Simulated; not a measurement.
**CuS (Fm-3m): phonon inputs changed**

Which inputs matter for the phonons of CuS (Fm-3m), and which break the run?

Method: DFT PBEsol, scalar-relativistic, plane waves, norm-conserving pseudopotentials.

### 1. The starting structure

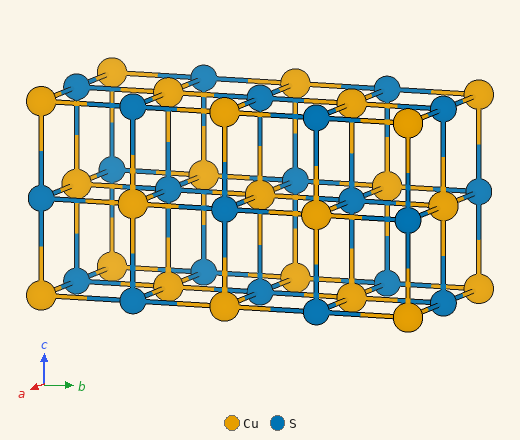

Start, viewed slightly off an axis; copper orange, sulfur blue. 1×2×1 cells are drawn. This picture shows the conventional cell, with its axes. Some periodic images of atoms are drawn too.

### 2. Modes at Γ

The cell comes from relaxations at this level that are not shown. The zone centre is the only wavevector solved here; it holds the modes that light can see, as far as symmetry allows. No field response is asked, since the mesh shows no gap.

Contents of input.yaml:

```yaml
crystal:
  lattice:
    - [0.0, 2.4002778716, 2.4002778716]
    - [2.4002778716, 0.0, 2.4002778716]
    - [2.4002778716, 2.4002778716, 0.0]
  atoms:
    - { symbol: Cu, position: [0.0, 0.0, 0.0] }
    - { symbol: S, position: [0.5, 0.5, 0.5] }
kpoints:
  mp_grid: { grid: [16, 16, 16] }
hamiltonian:
  xc: pbesol
  pseudopotentials: { kind: nc }
scf:
  occupations: { method: methfessel_paxton, width: 0.15 }
output:
  eigenvalues: true
phonons:
  method: dfpt
```

Started as:

```sh
> dft run input.yaml --threads 4 --pin off --max-ram 7168MiB --backend cpu --events-out ev --progress --plain --runs-dir out
```

Numbers of over 12 decimals in the logs are rounded to 6 here.

What it wrote:

```text
Engine: dft, aarch64-unknown-linux-gnu
Pseudopotentials: kind: nc
Pseudopotential: Cu, nc, valence charge 19, recommended cutoff 1251.723767 eV (normal), Cu.nc.paw (PseudoDojo's, or run here from an input of PseudoDojo's: the run reads no file of this project's for it)
Pseudopotential: S, nc, valence charge 6, recommended cutoff 707.496042 eV (normal), S.nc.paw (PseudoDojo's, or run here from an input of PseudoDojo's: the run reads no file of this project's for it)
Functional definition: PBEsol
  exchange = pbesol_x
  correlation = pbesol_c
Crystal: 2 atoms, lattice volume = 27.658 Å³
Basis set: ecut = 1251.723767 eV, 2733 PW (Γ), exchange–correlation on 80×80×80 points (8 copies of the dense FFT grid, shifted against one another)
Bands: 17, of which v1, the nominal top of the filled ones, is band 13 counted from 1 (12 counted from 0)
Symmetry: 48 space group operations
k-points: 349 of 4096 (irreducible under 8 space group operations, time reversal used)
Non-local potential: Cu, projectors of the file, l = 0: 2, l = 1: 2, l = 2: 2
Non-local potential: S, projectors of the file, l = 0: 2, l = 1: 2, l = 2: 2
Initial density: superposition of atomic densities (chi_scale 0.1, normalization cell, long waves kept (reshape's long-wave potential 0.00 eV rms))
Initial wavefunctions: pseudopotential atomic-orbital guess
Functional: x = pbesol(κ = 0.804, μ = 0.123457), c = pbesol(β = 0.046)
SCF iter   1: F=—  HF=-5455.797097 eV  |F-HF|=—  |Δ(HF+E_count)|=         —  Δρ=8.48e-2  dr2=1.39e0  ethr=3.10e-3  ⟨swp⟩=6.0  Hψ=33911  notcnv=0
preconditioner: auto → Kerker (q_TF=auto, 2.683 Å⁻¹)  [metal: Δε(μ)=0.011 eV  Ē_g=10.784 eV  σ=0.150 eV  W_gap=0.06  n_scr=14 (ndim 8)  ℏωp=29.1 eV  f_vac=0.000  D(μ)=1.04/eV (n_scr^D=8)]
SCF iter   2: F=—  HF=-5455.541370 eV  |F-HF|=—  |Δ(HF+E_count)|=   2.56e-1  S|Δr|=    0.00e0  Δρ=3.74e-2  dr2=1.03e-1  ethr=3.10e-3  ⟨swp⟩=2.4  Hψ=11993  notcnv=0  defer=41
SCF iter   3: F=—  HF=-5455.520316 eV  |F-HF|=—  |Δ(HF+E_count)|=   2.11e-2  S|Δr|=    0.00e0  Δρ=1.58e-2  dr2=2.39e-2  ethr=4.13e-4  ⟨swp⟩=2.1  Hψ=12498  notcnv=0  defer=41
SCF iter   4: F=—  HF=-5455.515297 eV  |F-HF|=—  |Δ(HF+E_count)|=   5.02e-3  S|Δr|=    0.00e0  Δρ=3.77e-3  dr2=1.77e-3  ethr=9.56e-5  ⟨swp⟩=1.0  Hψ=5896  notcnv=0  defer=41
SCF iter   5: F=—  HF=-5455.514979 eV  |F-HF|=—  |Δ(HF+E_count)|=   3.18e-4  S|Δr|=    0.00e0  Δρ=4.32e-4  dr2=2.47e-5  ethr=7.07e-6  ⟨swp⟩=1.2  Hψ=6365  notcnv=0  defer=41
SCF iter   6: F=—  HF=-5455.514980 eV  |F-HF|=—  |Δ(HF+E_count)|=   9.47e-7  S|Δr|=    0.00e0  Δρ=3.36e-5  dr2=1.57e-7  ethr=9.88e-8  ⟨swp⟩=2.9  Hψ=10283  notcnv=0  defer=41
SCF iter   7: F=—  HF=-5455.514981 eV  |F-HF|=—  |Δ(HF+E_count)|=   7.36e-7  S|Δr|=    0.00e0  Δρ=6.36e-6  dr2=5.77e-9  ethr=6.29e-10  ⟨swp⟩=2.1  Hψ=9119  notcnv=0  defer=41
SCF iter   8: F=—  HF=-5455.514981 eV  |F-HF|=—  |Δ(HF+E_count)|=  1.56e-10  S|Δr|=    0.00e0  Δρ=2.14e-6  dr2=1.01e-9  ethr=2.31e-11  ⟨swp⟩=2.6  Hψ=10255  notcnv=0  defer=41
SCF iter   9: F=—  HF=-5455.514981 eV  |F-HF|=—  |Δ(HF+E_count)|=  9.46e-11  S|Δr|=    0.00e0  Δρ=3.52e-7  dr2=2.74e-11  ethr=4.04e-12  ⟨swp⟩=2.5  Hψ=8036  notcnv=0  defer=41
SCF iter  10: F=-5455.514981 eV  HF=-5455.514981 eV  |F-HF|=9.09e-13  |Δ(HF+E_count)|=  5.46e-12  S|Δr|=    0.00e0  Δρ=7.09e-8  dr2=9.33e-13  ethr=1.00e-12  ⟨swp⟩=6.8  Hψ=26542  notcnv=0
SCF 1 converged in 10 iterations: F = -5455.514981 eV  dr2 = 9.33e-13
DFPT response loops at Γ: preconditioner auto → Kerker (q_TF=auto, 2.683 Å⁻¹) (partly filled bands, converged f_vac=0.000); β = 1.00, the filter's whole step (`scf.mixing.beta` (0.50) is not read by the response loops under this deck's `scf.mixing.preconditioner`; to damp them name `kerker` or `kerker_dos`, under which they read `scf.mixing.beta`, and type it under 1.00, their step now; both keys bind the ground state too); Broyden in place of MSR1
SCF converged after 10 iterations
Stability not checked: this state was not tested for a lower state beside it, because cold or Methfessel-Paxton smearing, or corrected tetrahedra, fill the levels in a way that the test cannot read (fill_not_monotonic; see scf.lower_state_search)
Free energy (F): -5455.514981 eV
Harris-Foulkes:  -5455.514981 eV  (|F-HF|=9.09e-13)
Internal energy: -5455.517056 eV  (E = F + TS)
E sigma→0 (E₀):  -5455.515500 eV
Entropy (-TS):   0.002075 eV (1.038 meV/atom)
Fermi energy:    12.521050 eV
Step filling:    the computed levels leave a gap of 0.0000 eV = 0.0 smearing widths at the electron count; against every level under it full and every level over it empty, smearing changes F+E_penalty+E_count by +0.690 meV and its σ→0 estimate by +0.171 meV
--- Per-component energies (eV) ---
  E_band       = -406.465182
  E_kinetic    = 2475.423964
  E_local      = -5210.134177  (includes V_loc(G=0)·N_el)
  E_nonlocal   = -870.546924
  E_hartree    = 1967.470530
  E_xc         = -715.192042
  E_vxc        = -736.149182  (∫ρ·V_xc dr)
  E_ewald      = -3102.538407
  E_smearing   = 0.002075  (= −TS)
  E_closure    = -0.000000  (closes the sum)
  Σ components = -5455.514981   (vs F -5455.514981, Δ=0.00e0)
--- Band table (eV; the first three rows and the last of 349) ---
  k-point 0: bands = [... 9 lower, 9.4664, 11.6709, 11.6709, 11.6709, 16.6002, 22.1154, 22.1154, 22.1154]
  k-point 1: bands = [... 9 lower, 9.4774, 11.3886, 11.7795, 11.7795, 16.9055, 21.7664, 22.1397, 22.1397]
  k-point 2: bands = [... 9 lower, 9.5259, 10.8275, 12.0536, 12.0536, 17.5559, 21.1753, 22.0665, 22.0665]
  k-point 348: bands = [... 9 lower, 10.1791, 10.1791, 10.3425, 10.4770, 17.7504, 20.5946, 21.2845, 21.2845]
--- Phonons (Γ-DFPT): 2 representative perturbations + reference, on 349 of 4096 k-points (Σ response iterations 6) ---
  k mesh reduced under 8 symmetry operations, with k and −k counted as one. Each operation leaves every solved perturbation unchanged. A smaller set is not used because it would not reduce the number of displacements times k-points to solve
  ASR residual: 2.204e-4 → 0.000e0 eV/Å²; symmetrization residual: 4.582e-6 eV/Å²
  ASR residual per site (eV/Å²): 2.20e-4 5.65e-6
  Γ frequencies (cm⁻¹): 0.00 0.00 0.00 243.59 243.59 243.59
  non-analytic LO–TO correction: not included (Born effective charges unavailable; polar crystals: no LO–TO splitting at Γ)
```

It took 83 s on 4 threads of Arm Neoverse N1, shared host; peak memory 1.8 GiB.

Numbers from this step:

- volume per atom: 13.83 Å³
- gap on the k-mesh: 0 eV
- sum-rule residual before enforcement: 2.20e-4 eV/Å²
- point group: m-3m
- highest optical mode at the zone centre (no LO-TO term): 243.6 cm⁻¹
- lowest optical zone-centre mode: 243.6 cm⁻¹

Patterns of degenerate modes are one choice out of their space. Modes at Γ, with each element's share of the kinetic energy:

```csv
mode,frequency (cm⁻¹),symmetry,Cu %,S %
1,0.0,acoustic,66,34
2,0.0,acoustic,66,34
3,0.0,acoustic,66,34
4,243.6,T1u,34,66
5,243.6,T1u,34,66
6,243.6,T1u,34,66
```

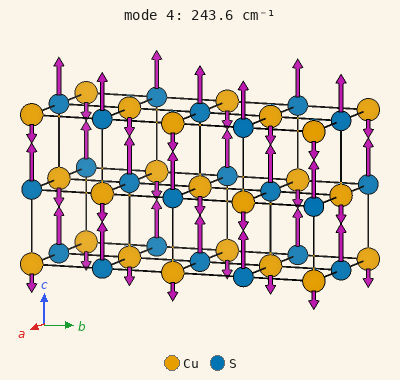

Displacement patterns of mode 4 at Γ; arrows are exaggerated. 1×2×1 conventional cells are drawn. Some periodic images of atoms are drawn too.

Before it was imposed, the acoustic sum rule was missed by 2.2e-4 eV/Å². Small misses are needed for a sound result but don't prove that mesh and cutoff are converged. The lowest optical mode is real, 244 cm⁻¹.

### 3. Test: fixed occupations

The change under test: fixed occupations. Fixed occupations suit insulators. Against the base run the input also has a 2×2×2 q mesh and a cap on SCF iterations.

input.yaml, the sections that differ from step 2:

```yaml
scf:
  occupations: { method: fixed }
  max_iter: 100
phonons:
  method: dfpt
  qmesh: [2, 2, 2]
  temperatures: { t_max: 1000, t_step: 50 }
  qpath:
    path:
      - [[0.0, 0.0, 0.0], [0.5, 0.0, 0.5], [0.625, 0.25, 0.625]]
      - [[0.375, 0.375, 0.75], [0.0, 0.0, 0.0], [0.5, 0.5, 0.5], [0.5, 0.25, 0.75], [0.5, 0.0, 0.5]]
    npoints: 10
# crystal, kpoints, hamiltonian, output: as in step 2
```

What it wrote:

```text
Error: inconsistent input (scf.occupations.method, magnetization): a σ = 0 step fill (method: fixed, or a smearing width below the step floor) cannot realise an odd electron count (25) without a locked total moment — the per-k integer fill puts the same N_el/2 bands in each spin channel; set magnetization.spin_polarized: true with magnetization.spin_locking.lock_magnetization: hard and an odd magnetization.initial_magnetization (the unpaired electron then fills one channel), or use a smearing method with a finite width, such as fermi_dirac
```

Elapsed: 0.06 s, on 4 threads; peak memory 0.069 GiB.

The program refused the input before any cycle.

The program's message: “Error: inconsistent input (scf.occupations.method, magnetization): a σ = 0 step fill (method: fixed, or a smearing width below the step floor) cannot realise an odd electron count (25) without a locke …”

The fault put into the input: fixed occupations on a metal.

### 4. Test: Methfessel-Paxton smearing 0.05 eV

The change under test: Methfessel-Paxton smearing 0.05 eV. Smearing changes how the states near the Fermi level or the gap screen a displacement. Against the base run the input also has a 2×2×2 q mesh.

Edit input.yaml of step 3 so:

```diff
@@ -14,4 +14,3 @@
 scf:
-  occupations: { method: fixed }
-  max_iter: 100
+  occupations: { method: methfessel_paxton, width: 0.05 }
 output:
```

What it wrote:

```text
[...]
Crystal: 2 atoms, lattice volume = 27.658 Å³
Basis set: ecut = 1251.723767 eV, 2733 PW (Γ), exchange–correlation on 80×80×80 points (8 copies of the dense FFT grid, shifted against one another)
Bands: 17, of which v1, the nominal top of the filled ones, is band 13 counted from 1 (12 counted from 0)
Symmetry: 48 space group operations
k-points: 145 of 4096
[...]
SCF iter   1: F=—  HF=-5455.797202 eV  |F-HF|=—  |Δ(HF+E_count)|=         —  Δρ=8.45e-2  dr2=1.38e0  ethr=3.10e-3  ⟨swp⟩=6.0  Hψ=14110  notcnv=0
[...]
SCF iter  10: F=-5455.515705 eV  HF=-5455.515705 eV  |F-HF|=1.82e-12  |Δ(HF+E_count)|=  8.19e-12  S|Δr|=    0.00e0  Δρ=6.10e-8  dr2=5.39e-13  ethr=1.00e-12  ⟨swp⟩=7.9  Hψ=11356  notcnv=0
SCF 1 converged in 10 iterations: F = -5455.515705 eV  dr2 = 5.39e-13
phonons: the bands overlap, so this run is a metal and interpolates without the dipole-dipole term. If the crystal is really an insulator or semiconductor, its LO-TO splitting is missing
NSCF: frozen V_eff on 145 k-points
[...]
DFPT response loops at q = (0, 0, 0) (fractional): preconditioner auto → Kerker (q_TF=auto, 2.683 Å⁻¹) (partly filled bands, converged f_vac=0.000); β = 1.00, the filter's whole step (`scf.mixing.beta` (0.50) is not read by the response loops under this deck's `scf.mixing.preconditioner`; to damp them name `kerker` or `kerker_dos`, under which they read `scf.mixing.beta`, and type it under 1.00, their step now; both keys bind the ground state too); Broyden in place of MSR1
[...]
SCF converged after 10 iterations
[...]
Free energy (F): -5455.515705 eV
[...]
Internal energy: -5455.515693 eV  (E = F + TS)
E sigma→0 (E₀):  -5455.515702 eV
Entropy (-TS):   -0.000012 eV (-0.006 meV/atom)
Fermi energy:    12.497719 eV
[...]
--- Band table (eV; the first three rows and the last of 145) ---
  k-point 0: bands = [... 9 lower, 9.4649, 11.6716, 11.6716, 11.6716, 16.6004, 22.1155, 22.1155, 22.1155]
  k-point 1: bands = [... 9 lower, 9.4758, 11.3892, 11.7802, 11.7802, 16.9058, 21.7665, 22.1397, 22.1397]
  k-point 2: bands = [... 9 lower, 9.5243, 10.8275, 12.0540, 12.0540, 17.5562, 21.1754, 22.0666, 22.0666]
  k-point 144: bands = [... 9 lower, 10.1777, 10.1777, 10.3409, 10.4758, 17.7504, 20.5946, 21.2848, 21.2848]
--- Phonons (Γ-DFPT): 2 representative perturbations + reference (Σ response iterations 5) ---
  ASR residual: 1.965e-4 → 0.000e0 eV/Å²; symmetrization residual: 2.211e-6 eV/Å²
  ASR residual per site (eV/Å²): 1.96e-4 3.17e-5
  Γ frequencies (cm⁻¹): 0.00 0.00 0.00 244.04 244.04 244.04
--- Phonons (arbitrary-q DFPT): 3 irreducible q on the 2×2×2 mesh ---
  q = [0.0000, 0.0000, 0.0000] (star 1, of the zone-centre solve; hermiticity 9.47e-7, symmetrization 4.57e-15): -0.00 -0.00 -0.00 244.04 244.04 244.04
  q = [0.0000, 0.0000, -0.5000] (star 4, 2 solved perturbations on 1098 of 4096 k-point pairs; hermiticity 2.25e-8, symmetrization 1.13e-8, the responses' own estimated error 1.2e-4 eV/Å²): 20.97 20.97 150.97 150.97 189.74 290.79
  q = [0.0000, -0.5000, -0.5000] (star 3, 4 solved perturbations in 1940 linear systems a pass and spin channel, the states on 621 of 4096 k-point pairs; hermiticity 2.01e-7, symmetrization 1.46e-9, the responses' own estimated error 6.9e-5 eV/Å²): 84.75 84.75 134.66 270.36 270.36 305.88
  sum rule: each row above includes the acoustic sum rule's correction from the zone centre's row sums; it moved no ω² by more than (0.92 cm⁻¹)²
  mesh force constants: q→R imaginary residual 4.80e-17; ASR residual 1.965e-4 → 0.000e0 eV/Å²; symmetrization residual 6.217e-15 eV/Å²
  interpolated dispersion: 62 rows × 6 modes
  density of states and harmonic sums: on the 22×22×22 q-mesh, interpolated from the force constants of a 2×2×2 supercell (no non-analytic term)
  largest difference from the sums on the solved wave vectors: F 3.36e-2 eV, S 6.82e-5 and C_V 2.91e-5 eV/K
  zero-point energy: 0.062721 eV/cell   skipped modes (ω ≤ 0): 23, of them read as no rigid motion or as one in doubt: 20 (3.719e-2 modes/cell left out, lowest -11.76 cm⁻¹)   left out of the sums: 6.25e-3 of the cell's modes: C_V's classical limit lies that fraction below 3 k_B per atom; for a crystal, a wire or a layer, F and S can be off by more, and a phonons.interpolated_qmesh denser along its periods is the remedy for the sampling
```

Elapsed: 5.8 min, on 4 threads; peak memory 4.3 GiB; 22 min of CPU time.

This step gave:

```yaml
sum_rule_residual_before_enforcement: 1.96e-4 eV/Å²
lowest_frequency_on_the_path: -10.98 cm⁻¹
highest_frequency_on_the_path_or_at_a_solved_wavevector: 305.9 cm⁻¹
highest_optical_mode_at_the_zone_centre_no_lo_to_term: 244.0 cm⁻¹
lowest_optical_zone_centre_mode: 244.0 cm⁻¹
lowest_mode_on_the_q_mesh_acoustic_modes_at_gamma_apart: 20.97 cm⁻¹
```

Frequencies (cm⁻¹) solved at each irreducible wavevector; negative means imaginary. Frequencies by wavevector, by row:

```
q in reciprocal lattice units  star  mode 1  mode 2  mode 3  mode 4  mode 5  mode 6
                        0 0 0     1       0       0       0     244     244     244
                     0 0 -0.5     4      21      21     151     151   189.7   290.8
                  0 -0.5 -0.5     3    84.8    84.8   134.7   270.4   270.4   305.9
```

Patterns of degenerate modes are one choice out of their space. The modes at Γ (shares of kinetic energy by element, %):

| mode | frequency (cm⁻¹) | symmetry | Cu % | S % |
| --- | --- | --- | --- | --- |
| 1 | 0.0 | acoustic | 66 | 34 |
| 2 | 0.0 | acoustic | 66 | 34 |
| 3 | 0.0 | acoustic | 66 | 34 |
| 4 | 244.0 | T1u | 34 | 66 |
| 5 | 244.0 | T1u | 34 | 66 |
| 6 | 244.0 | T1u | 34 | 66 |

With Methfessel-Paxton smearing 0.05 eV the modes at Γ move by up to 0.4 cm⁻¹.

(Continued in part 2 of 2.)

[Logs are printed without paths, hosts, clocks, repeated set-up lines and the standing remarks that a program may print on its own settings, such as how far it seeks lower states.]

[Hosts, paths, dates, database ids (printed as entryN), source tags and the programs' standing remarks are cut or masked in the printed files.]
